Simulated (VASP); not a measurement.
# Structure of MoTe₂

MoTe₂, hexagonal, space group P6₃/mmc (No. 194), a = 3.555 Å and c = 15.151 Å. The picture shows the structure after relaxing cell and atoms with PBE in VASP.

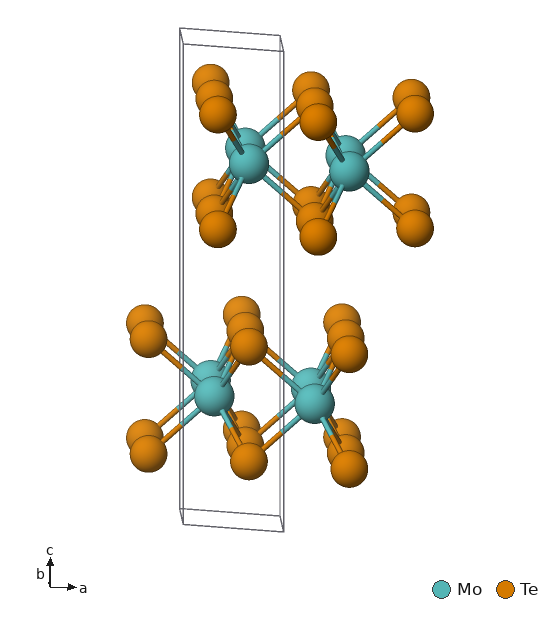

Thin lines mark the conventional cell. Atoms beyond the cell are drawn where they complete the neighbours of those inside.

## Exercises

1. How many Te atoms surround each Mo, and how are they arranged?
2. And seen from Te: to which atoms is it bound?
3. Which formula do these two numbers give?

## Answers

1. Six Te, at the corners of a trigonal prism, 2.74 Å away.
2. To three Mo.
3. Each Mo has 6 bonds to Te and each Te has 3 to Mo, so there are 6/3 = 2 Te for each Mo: MoTe₂.

The relaxed cell's volume is 10.7 % larger than the measured one.

Run time: 8.1 min on 4 MPI ranks of Intel Xeon Platinum 8259CL at 2.50GHz (Skylake/Cascade Lake), shared host (VASP, cell relaxation, PBE, Te2Mo, 6 atoms, k-mesh 7×7×2, cutoff 520 eV).
